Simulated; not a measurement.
# Cd_S (−2) in a 72-atom cell of CdS (P6_3mc)

Wanted: the geometry of Cd_S at charge −2 in CdS (P6_3mc), and the states that it brings. We take a cell of 72 host atoms with 1 S taken out and 1 Cd put in.

Program: an electronic-structure code. Level of theory: plane-wave PAW DFT, r2SCAN; relaxation and single points of a defect supercell at fixed charge in a uniform background. Results are calculated unless marked as measured.

## Step 1: Set-up

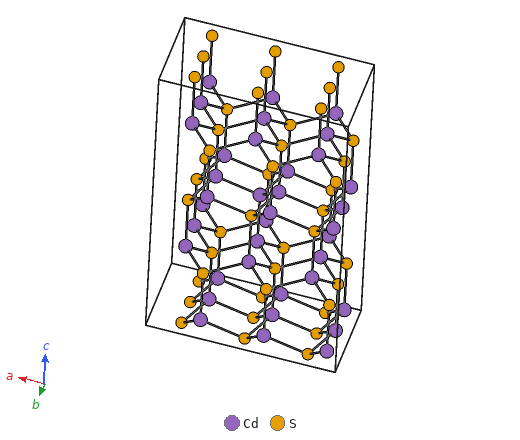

The cell as given, from a free direction (cadmium purple, sulfur orange). Some periodic images of atoms are drawn too.

The cell holds 72 atoms: 37 Cd and 35 S. Its edges and angles: a = 12.492 Å, b = 12.492 Å, c = 13.535 Å, α = 90.0°, β = 90.0°, γ = 120.0°. It derives from CdS (space group P6_3mc). Nearest the centre at fractional (0.556, 0.444, 0.438): Cd35 at 0.00 Å, Cd30 at 2.54 Å, Cd62 at 2.54 Å, Cd38 at 2.54 Å, Cd33 at 2.55 Å, S32 at 4.15 Å, S28 at 4.15 Å, S64 at 4.15 Å. The cell carries charge −2.

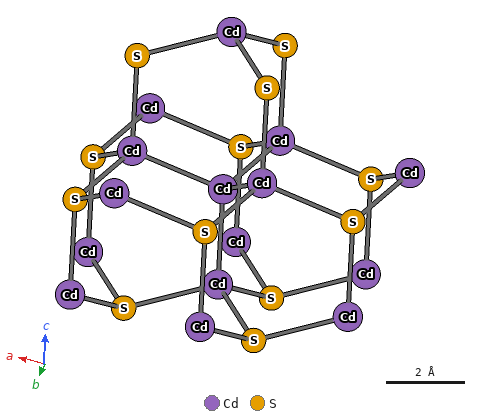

The atoms within 5 Å of the centre.

Screening for the image-charge correction: ε∞ = (6.29, 6.29, 6.38), ε0 = (9.82, 9.82, 10.49), computed on the host (DFPT, PBEsol, on the r2SCAN cell), and a cell off the functional's own equilibrium shifts the ionic part.

The cell's shortest repeat is 12.5 Å.

## Step 2: Relaxing the atoms, r2SCAN

Random displacements of about 0.05 Å break the site symmetry at the start, so that the relaxation can reach a distorted minimum if there is one. Forces are taken at one point at (¼, ¼, ¼). The cell holds 2 electrons more than the neutral one, with a uniform background that keeps it neutral on the whole.

qm2.relax/input.yaml reads:

```yaml
crystal:
  lattice:
    - [12.49167814, -9.0e-08, 0.0]
    - [-6.245839, 10.81811065, 0.0]
    - [0.0, 0.0, 13.53501593]
  atoms:
    - { symbol: Cd, position: [0.22222222, 0.11111111, 0.25005261] }
    - { symbol: Cd, position: [0.11111111, 0.22222222, 5.261e-05] }
    - { symbol: S, position: [0.22222222, 0.11111111, 0.43844739] }
    - { symbol: S, position: [0.11111111, 0.22222222, 0.18844739] }
    - { symbol: Cd, position: [0.22222222, 0.11111111, 0.75005261] }
    - { symbol: Cd, position: [0.11111111, 0.22222222, 0.50005261] }
    - { symbol: S, position: [0.22222222, 0.11111111, 0.93844739] }
    - { symbol: S, position: [0.11111111, 0.22222222, 0.68844739] }
    - { symbol: Cd, position: [0.22222222, 0.44444444, 0.25005261] }
    - { symbol: Cd, position: [0.11111111, 0.55555556, 5.261e-05] }
    - { symbol: S, position: [0.22222222, 0.44444444, 0.43844739] }
    - { symbol: S, position: [0.11111111, 0.55555556, 0.18844739] }
    - { symbol: Cd, position: [0.22222222, 0.44444444, 0.75005261] }
    - { symbol: Cd, position: [0.11111111, 0.55555556, 0.50005261] }
    - { symbol: S, position: [0.22222222, 0.44444444, 0.93844739] }
    - { symbol: S, position: [0.11111111, 0.55555556, 0.68844739] }
    - { symbol: Cd, position: [0.22222222, 0.77777778, 0.25005261] }
    - { symbol: Cd, position: [0.11111111, 0.88888889, 5.261e-05] }
    - { symbol: S, position: [0.22222222, 0.77777778, 0.43844739] }
    - { symbol: S, position: [0.11111111, 0.88888889, 0.18844739] }
    - { symbol: Cd, position: [0.22222222, 0.77777778, 0.75005261] }
    - { symbol: Cd, position: [0.11111111, 0.88888889, 0.50005261] }
    - { symbol: S, position: [0.22222222, 0.77777778, 0.93844739] }
    - { symbol: S, position: [0.11111111, 0.88888889, 0.68844739] }
    - { symbol: Cd, position: [0.55555556, 0.11111111, 0.25005261] }
    - { symbol: Cd, position: [0.44444444, 0.22222222, 5.261e-05] }
    - { symbol: S, position: [0.55555556, 0.11111111, 0.43844739] }
    - { symbol: S, position: [0.44444444, 0.22222222, 0.18844739] }
    - { symbol: Cd, position: [0.55555556, 0.11111111, 0.75005261] }
    - { symbol: Cd, position: [0.44444444, 0.22222222, 0.50005261] }
    - { symbol: S, position: [0.55555556, 0.11111111, 0.93844739] }
    - { symbol: S, position: [0.44444444, 0.22222222, 0.68844739] }
    - { symbol: Cd, position: [0.55555556, 0.44444444, 0.25005261] }
    - { symbol: Cd, position: [0.44444444, 0.55555556, 5.261e-05] }
    - { symbol: Cd, position: [0.55555556, 0.44444444, 0.43844739] }
    - { symbol: S, position: [0.44444444, 0.55555556, 0.18844739] }
    - { symbol: Cd, position: [0.55555556, 0.44444444, 0.75005261] }
    - { symbol: Cd, position: [0.44444444, 0.55555556, 0.50005261] }
    - { symbol: S, position: [0.55555556, 0.44444444, 0.93844739] }
    - { symbol: S, position: [0.44444444, 0.55555556, 0.68844739] }
    - { symbol: Cd, position: [0.55555556, 0.77777778, 0.25005261] }
    - { symbol: Cd, position: [0.44444444, 0.88888889, 5.261e-05] }
    - { symbol: S, position: [0.55555556, 0.77777778, 0.43844739] }
    - { symbol: S, position: [0.44444444, 0.88888889, 0.18844739] }
    - { symbol: Cd, position: [0.55555556, 0.77777778, 0.75005261] }
    - { symbol: Cd, position: [0.44444444, 0.88888889, 0.50005261] }
    - { symbol: S, position: [0.55555556, 0.77777778, 0.93844739] }
    - { symbol: S, position: [0.44444444, 0.88888889, 0.68844739] }
    - { symbol: Cd, position: [0.88888889, 0.11111111, 0.25005261] }
    - { symbol: Cd, position: [0.77777778, 0.22222222, 5.261e-05] }
    - { symbol: S, position: [0.88888889, 0.11111111, 0.43844739] }
    - { symbol: S, position: [0.77777778, 0.22222222, 0.18844739] }
    - { symbol: Cd, position: [0.88888889, 0.11111111, 0.75005261] }
    - { symbol: Cd, position: [0.77777778, 0.22222222, 0.50005261] }
    - { symbol: S, position: [0.88888889, 0.11111111, 0.93844739] }
    - { symbol: S, position: [0.77777778, 0.22222222, 0.68844739] }
    - { symbol: Cd, position: [0.88888889, 0.44444444, 0.25005261] }
    - { symbol: Cd, position: [0.77777778, 0.55555556, 5.261e-05] }
    - { symbol: S, position: [0.88888889, 0.44444444, 0.43844739] }
    - { symbol: S, position: [0.77777778, 0.55555556, 0.18844739] }
    - { symbol: Cd, position: [0.88888889, 0.44444444, 0.75005261] }
    - { symbol: Cd, position: [0.77777778, 0.55555556, 0.50005261] }
    - { symbol: S, position: [0.88888889, 0.44444444, 0.93844739] }
    - { symbol: S, position: [0.77777778, 0.55555556, 0.68844739] }
    - { symbol: Cd, position: [0.88888889, 0.77777778, 0.25005261] }
    - { symbol: Cd, position: [0.77777778, 0.88888889, 5.261e-05] }
    - { symbol: S, position: [0.88888889, 0.77777778, 0.43844739] }
    - { symbol: S, position: [0.77777778, 0.88888889, 0.18844739] }
    - { symbol: Cd, position: [0.88888889, 0.77777778, 0.75005261] }
    - { symbol: Cd, position: [0.77777778, 0.88888889, 0.50005261] }
    - { symbol: S, position: [0.88888889, 0.77777778, 0.93844739] }
    - { symbol: S, position: [0.77777778, 0.88888889, 0.68844739] }
  host:
    repeats: [3, 3, 2]
    atoms:
      - { symbol: Cd, position: [0.66666667, 0.33333333, 0.50010522] }
      - { symbol: Cd, position: [0.33333333, 0.66666667, 0.00010522] }
      - { symbol: S, position: [0.66666667, 0.33333333, 0.87689478] }
      - { symbol: S, position: [0.33333333, 0.66666667, 0.37689478] }
total_charge: -2
basis:
  ecutwfc: 500
  xc_grid: 2
hamiltonian:
  xc: r2scan
  pseudopotentials: { kind: paw, paw: { folder: soft_1 } }
kpoints:
  mp_grid: { grid: [1, 1, 1], shift: [0.25, 0.25, 0.25] }
scf:
  occupations: { method: fixed }
  max_iter: 80
output:
  forces: true
  charged_corrections:
    epsilon: [6.29, 6.29, 6.38]
    static_epsilon: [9.82, 9.82, 10.49]
    defect_position: [0.555556, 0.444444, 0.438447]
relax:
  f_tol: 0.02
  max_steps: 80
  random_displacement: { amplitude: 0.05, seed: 1498 }
checkpoint:
  write: "../qm2.relax.run"
  compress: false
  write_wavefunctions: true
  write_every: 100000
```

The run is started by

```
$ dft run input.yaml --threads 32 --pin off --max-ram 56524MiB --backend cuda --events-out ev --progress --plain --runs-dir out --max-vram 78GiB
```

Numbers of over 12 decimals in the logs are rounded to 6 here.

The log of the run:

```text
[... repeated set-up lines and file paths are left out, and long positions are rounded to six places ...]
Engine: dft, aarch64-unknown-linux-gnu
Pseudopotentials: kind: paw
Pseudopotential: Cd, paw, valence charge 20, recommended cutoff 500 eV (meta_gga), soft_1/Cd.paw
Pseudopotential: S, paw, valence charge 6, recommended cutoff 500 eV (meta_gga), soft_1/S.paw
Functional definition: r2SCAN
  parameter k0 = 0.174
  parameter k1 = 0.065
  parameter a1 = 4.9479
  exchange = r2scan_x(k0 = k0, k1 = k1, a1 = a1)
  correlation = r2scan_c
[...]
Crystal: 72 atoms, lattice volume = 1829.073 Å³
Basis set: ecut = 500 eV, 46549 PW (Γ), exchange–correlation on 192×192×200 points (8 copies of the dense FFT grid, shifted against one another)
Bands: 572, of which v1, the nominal top of the filled ones, is band 476 counted from 1 (475 counted from 0)
Symmetry: 1 space group operations
k-points: 1
Non-local potential: Cd, projectors of the file, l = 0: 3, l = 1: 2, l = 2: 2, l = 3: 1
Non-local potential: S, projectors of the file, l = 0: 2, l = 1: 2, l = 2: 1
PAW form: soft (Blöchl's): semilocal exchange-correlation on the pseudo side does not see the compensation charge
PAW frozen core: Cd, regenerated for the run's functional (the file was generated under x = pbe(κ = 0.804, μ = 0.219515), c = pbe(β = 0.066725))
PAW frozen core: S, regenerated for the run's functional (the file was generated under x = pbe(κ = 0.804, μ = 0.219515), c = pbe(β = 0.066725))
PAW one-centre angular grid: Cd, 590 points (default); XC on 160 Gauss nodes
PAW one-centre angular grid: S, 302 points (default); XC on 160 Gauss nodes
Initial density: superposition of atomic densities (chi_scale 0.1, normalization cell, long waves kept (reshape's long-wave potential 0.36 eV rms))
Initial wavefunctions: pseudopotential atomic-orbital guess
[...]
Functional: x = r2scan, c = r2scan; τ floored in thin density (d = 2e-4 eV/Å³)
iter 1 solved again at ethr=2.71e-3 eV; its pass at ethr=3.10e-3 eV (dr2=2.58e1 eV) is discarded
SCF iter   1: F=—  HF=-337666.165820 eV  |F-HF|=—  |Δ(HF+E_count)|=         —  Δρ=2.73e-2  dr2=2.60e1  dr2_τ=7.45e-1  ethr=2.71e-3  ⟨swp⟩=1.0  Hψ=2276  notcnv=0  defer=91
preconditioner: auto → Resta (q_TF=auto, 2.447 Å⁻¹)  ε∞=4.4  [insulator: Δε(μ)=0.046 eV  Ē_g=12.110 eV  n_scr=454 (ndim 8)  ℏωp=22.2 eV  f_vac=0.080  ε∞_Penn≈4.4]
SCF iter   2: F=—  HF=-337663.997694 eV  |F-HF|=—  |Δ(HF+E_count)|=    2.17e0  Δρ=1.60e-2  dr2=7.16e0  dr2_τ=2.63e-1  ethr=2.71e-3  ⟨swp⟩=3.0  Hψ=1067  notcnv=0  defer=94
[...]
SCF iter  14: F=-337664.397862 eV  HF=-337664.397863 eV  |F-HF|=1.24e-6  |Δ(HF+E_count)|=   1.86e-7  Δρ=5.76e-6  dr2=2.10e-6  dr2_τ=2.91e-8  ethr=1.05e-9  ⟨swp⟩=4.0  Hψ=1494  notcnv=0
SCF 1 converged in 14 iterations: F = -337664.397862 eV  dr2 = 2.10e-6
  greatest PAW one-centre occupation: 1.002 electrons in one spin orbital (limit 2), on the Cd atom at site 34 (counted from 0), in its partial waves of l = 0
relax step   1: F+E_penalty+E_count = -337664.39786173 eV  Δ(F+E_penalty+E_count) = +0.000e0 eV  max|allowed force component| = 7.996e-1 eV/Å  Δτ_max = 0.0000 Å  (14 SCF iters, dr2 threshold 1.00e-5 eV, accepted)
[... the SCF cycles and remarks between the steps are left out from here to the last step ...]
relax step   2: F+E_penalty+E_count = -337665.38586541 eV  Δ(F+E_penalty+E_count) = -9.880e-1 eV  max|allowed force component| = 4.370e-1 eV/Å  Δτ_max = 0.1942 Å  (8 SCF iters, dr2 threshold 4.00e-5 eV, accepted)
relax step   3: F+E_penalty+E_count = -337665.69832335 eV  Δ(F+E_penalty+E_count) = -3.125e-1 eV  max|allowed force component| = 3.926e-1 eV/Å  Δτ_max = 0.2000 Å  (7 SCF iters, dr2 threshold 1.19e-5 eV, accepted)
relax step   4: F+E_penalty+E_count = -337665.92961411 eV  Δ(F+E_penalty+E_count) = -2.313e-1 eV  max|allowed force component| = 2.063e-1 eV/Å  Δτ_max = 0.1929 Å  (6 SCF iters, dr2 threshold 4.60e-5 eV, accepted)
relax step   5: F+E_penalty+E_count = -337666.01282948 eV  Δ(F+E_penalty+E_count) = -8.322e-2 eV  max|allowed force component| = 1.004e-1 eV/Å  Δτ_max = 0.2000 Å  (7 SCF iters, dr2 threshold 1.18e-5 eV, accepted)
relax step   6: F+E_penalty+E_count = -337666.07348050 eV  Δ(F+E_penalty+E_count) = -6.065e-2 eV  max|allowed force component| = 1.247e-1 eV/Å  Δτ_max = 0.1945 Å  (7 SCF iters, dr2 threshold 2.39e-6 eV, accepted)
relax step   7: F+E_penalty+E_count = -337666.10124116 eV  Δ(F+E_penalty+E_count) = -2.776e-2 eV  max|allowed force component| = 1.973e-1 eV/Å  Δτ_max = 0.1957 Å  (7 SCF iters, dr2 threshold 3.68e-6 eV, accepted)
relax step   8: F+E_penalty+E_count = -337666.13073179 eV  Δ(F+E_penalty+E_count) = -2.949e-2 eV  max|allowed force component| = 8.536e-2 eV/Å  Δτ_max = 0.1059 Å  (5 SCF iters, dr2 threshold 3.89e-5 eV, accepted)
relax step   9: F+E_penalty+E_count = -337666.15462882 eV  Δ(F+E_penalty+E_count) = -2.390e-2 eV  max|allowed force component| = 1.913e-1 eV/Å  Δτ_max = 0.1952 Å  (7 SCF iters, dr2 threshold 1.36e-6 eV, accepted)
relax step  10: F+E_penalty+E_count = -337666.16839236 eV  Δ(F+E_penalty+E_count) = -1.376e-2 eV  max|allowed force component| = 1.252e-1 eV/Å  Δτ_max = 0.2000 Å  (6 SCF iters, dr2 threshold 6.85e-6 eV, accepted)
relax step  11: F+E_penalty+E_count = -337666.17628884 eV  Δ(F+E_penalty+E_count) = -7.896e-3 eV  max|allowed force component| = 4.698e-2 eV/Å  Δτ_max = 0.1234 Å  (6 SCF iters, dr2 threshold 6.71e-6 eV, accepted)
relax step  12: F+E_penalty+E_count = -337666.17947990 eV  Δ(F+E_penalty+E_count) = -3.191e-3 eV  max|allowed force component| = 3.349e-2 eV/Å  Δτ_max = 0.0533 Å  (8 SCF iters, accepted)
relax step  13: F+E_penalty+E_count = -337666.18056696 eV  Δ(F+E_penalty+E_count) = -1.087e-3 eV  max|allowed force component| = 1.040e-2 eV/Å  Δτ_max = 0.0486 Å  (7 SCF iters, accepted)
[...]
relax step  14: F+E_penalty+E_count = -337666.18089338 eV  Δ(F+E_penalty+E_count) = -3.264e-4 eV  max|allowed force component| = 9.438e-3 eV/Å  Δτ_max = 0.0229 Å  (7 SCF iters, accepted)
[...]
SCF converged after 2 iterations
[...]
- { symbol: S, position: [0.114586, 0.555077, 0.685842] }
    - { symbol: Cd, position: [0.224563, 0.775702, 0.251018] }
    - { symbol: Cd, position: [0.112561, 0.888090, 0.002208] }
    - { symbol: S, position: [0.226172, 0.774661, 0.439173] }
    - { symbol: S, position: [0.113504, 0.887060, 0.188970] }
    - { symbol: Cd, position: [0.226276, 0.774648, 0.751058] }
    - { symbol: Cd, position: [0.116602, 0.883202, 0.502087] }
    - { symbol: S, position: [0.223864, 0.776376, 0.940703] }
    - { symbol: S, position: [0.114396, 0.886201, 0.690370] }
    - { symbol: Cd, position: [0.551017, 0.113678, 0.258715] }
    - { symbol: Cd, position: [0.438681, 0.212286, -0.016018] }
    - { symbol: S, position: [0.541354, 0.116647, 0.445178] }
    - { symbol: S, position: [0.432578, 0.203004, 0.170310] }
    - { symbol: Cd, position: [0.556318, 0.107131, 0.745601] }
    - { symbol: Cd, position: [0.398666, 0.256410, 0.515210] }
    - { symbol: S, position: [0.557937, 0.105855, 0.935242] }
    - { symbol: S, position: [0.441502, 0.218435, 0.700209] }
    - { symbol: Cd, position: [0.567300, 0.434233, 0.215409] }
    - { symbol: Cd, position: [0.444289, 0.555986, -0.001392] }
    - { symbol: Cd, position: [0.602033, 0.397778, 0.402061] }
    - { symbol: S, position: [0.448725, 0.551863, 0.186587] }
    - { symbol: Cd, position: [0.556883, 0.443021, 0.755284] }
    - { symbol: Cd, position: [0.481632, 0.517474, 0.512685] }
    - { symbol: S, position: [0.557428, 0.442816, 0.944488] }
    - { symbol: S, position: [0.445589, 0.555163, 0.699533] }
    - { symbol: Cd, position: [0.555863, 0.770713, 0.257847] }
    - { symbol: Cd, position: [0.445401, 0.888469, 0.006383] }
    - { symbol: S, position: [0.549276, 0.761185, 0.444279] }
    - { symbol: S, position: [0.449133, 0.888115, 0.193958] }
    - { symbol: Cd, position: [0.558640, 0.778222, 0.749945] }
    - { symbol: Cd, position: [0.453554, 0.891154, 0.493947] }
    - { symbol: S, position: [0.556559, 0.778878, 0.939812] }
    - { symbol: S, position: [0.445926, 0.886158, 0.685969] }
    - { symbol: Cd, position: [0.886581, 0.114025, 0.251156] }
    - { symbol: Cd, position: [0.775769, 0.224573, 0.004404] }
    - { symbol: S, position: [0.880255, 0.119824, 0.438742] }
    - { symbol: S, position: [0.774344, 0.225852, 0.191990] }
    - { symbol: Cd, position: [0.887674, 0.112710, 0.749874] }
    - { symbol: Cd, position: [0.767358, 0.232941, 0.493873] }
    - { symbol: S, position: [0.887019, 0.113205, 0.939471] }
    - { symbol: S, position: [0.777679, 0.222963, 0.685067] }
    - { symbol: Cd, position: [0.886364, 0.449224, 0.258902] }
    - { symbol: Cd, position: [0.788154, 0.561614, -0.016882] }
    - { symbol: S, position: [0.884412, 0.458995, 0.445291] }
    - { symbol: S, position: [0.798138, 0.568174, 0.169607] }
    - { symbol: Cd, position: [0.893565, 0.444444, 0.745174] }
    - { symbol: Cd, position: [0.744130, 0.600160, 0.515398] }
    - { symbol: S, position: [0.894427, 0.442138, 0.934894] }
    - { symbol: S, position: [0.781778, 0.559019, 0.700664] }
    - { symbol: Cd, position: [0.889975, 0.777753, 0.250537] }
    - { symbol: Cd, position: [0.776897, 0.891967, 0.003604] }
    - { symbol: S, position: [0.902106, 0.802173, 0.435993] }
    - { symbol: S, position: [0.777680, 0.890806, 0.191073] }
    - { symbol: Cd, position: [0.892275, 0.783794, 0.749204] }
    - { symbol: Cd, position: [0.772625, 0.895627, 0.494068] }
    - { symbol: S, position: [0.892534, 0.787600, 0.936894] }
    - { symbol: S, position: [0.779428, 0.892083, 0.685981] }
```

Wall time 17 s (1 × NVIDIA GB200 with 32 threads of Arm Neoverse V2, shared host); peak memory 2.7 GiB.

The steps of the relaxation:

```
step  energy less that of the first step (eV)  largest force component (eV/Å)
   1                                   0.0000                          0.7996
   2                                  -0.9880                          0.4370
   3                                  -1.3005                          0.3926
   4                                  -1.5318                          0.2063
   5                                  -1.6150                          0.1004
   6                                  -1.6756                          0.1247
   7                                  -1.7034                          0.1973
   8                                  -1.7329                          0.0854
   9                                  -1.7568                          0.1913
  10                                  -1.7705                          0.1252
  11                                  -1.7784                          0.0470
  12                                  -1.7816                          0.0335
  13                                  -1.7827                          0.0104
  14                                  -1.7830                          0.0094
```

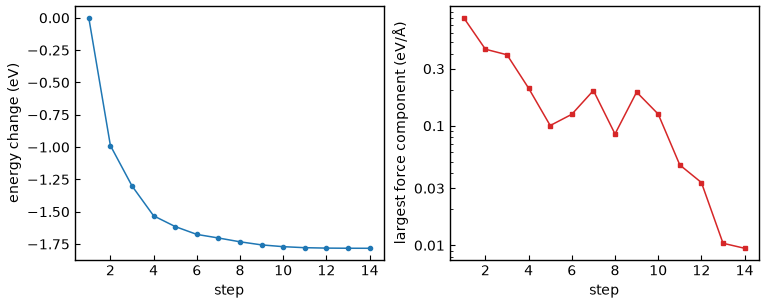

Energy and largest force along the relaxation.

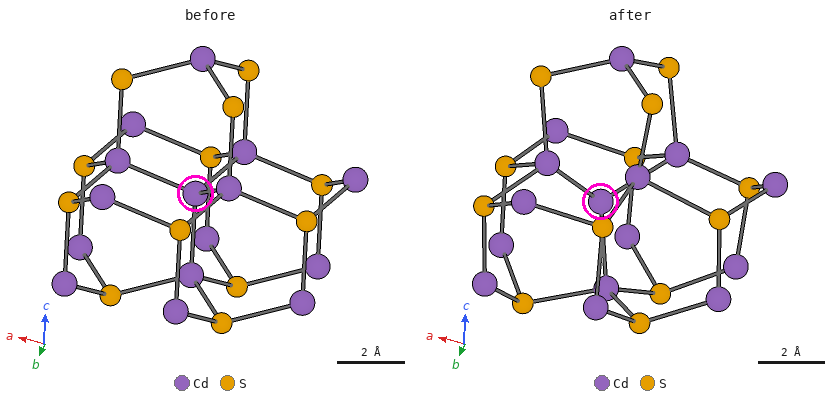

Before and after: the atoms that start within 5 Å of the centre. Cd35, which moves most, is ringed if it is among them.

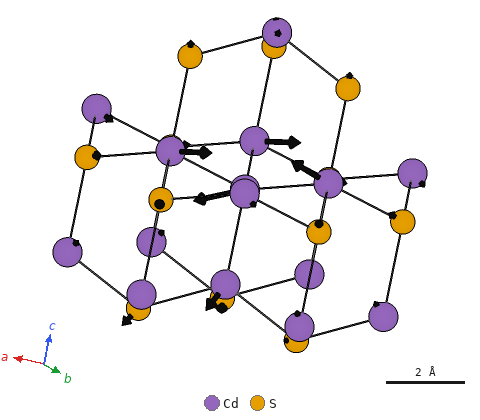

Displacements in the relaxation from the typed sites near the centre, exaggerated, the mean shift taken out; the longest in the cell stands for 1.12 Å.

The atoms that moved most (Å, from the sites as typed, ahead of the random displacement, the mean shift of all atoms taken out):

```
atom      dx      dy      dz  length
Cd35   0.868  -0.505  -0.491   1.118
Cd30  -0.790   0.369   0.206   0.896
Cd62  -0.703   0.482   0.209   0.878
Cd38   0.698  -0.412   0.172   0.829
Cd33   0.206  -0.111  -0.468   0.523
 S60   0.171   0.136  -0.254   0.335
 S28  -0.032  -0.208  -0.244   0.323
  S3  -0.234  -0.147  -0.032   0.278
```

The largest force component ends at 0.0094 eV/Å, within the tolerance of 0.02 eV/Å. The energy fell by 1.78 eV, counted from the randomly displaced start.

Neighbours of Cd35 at the end:

| atom | distance (Å) |
| --- | --- |
| Cd33 | 2.641 |
| Cd62 | 2.722 |
| Cd30 | 2.726 |
| Cd38 | 2.998 |
| S27 | 3.254 |
| S59 | 3.267 |
| Cd54 | 3.782 |
| Cd57 | 3.808 |
| Cd25 | 3.808 |

(Part 1 of 2 ends here.)

[Logs are printed without paths, hosts, clocks, repeated set-up lines and the standing remarks that a program may print on its own settings, such as how far it seeks lower states.]

[Hosts, paths, dates, database ids (printed as entryN), source tags and the programs' standing remarks are cut or masked in the printed files.]

[A defect's name tells the site on which it was built; relaxed atoms can leave that site.]

[For some hosts the program warned that the k-mesh of the response run may be too coarse for force constants and the static dielectric constant; such warnings are not shown here.]
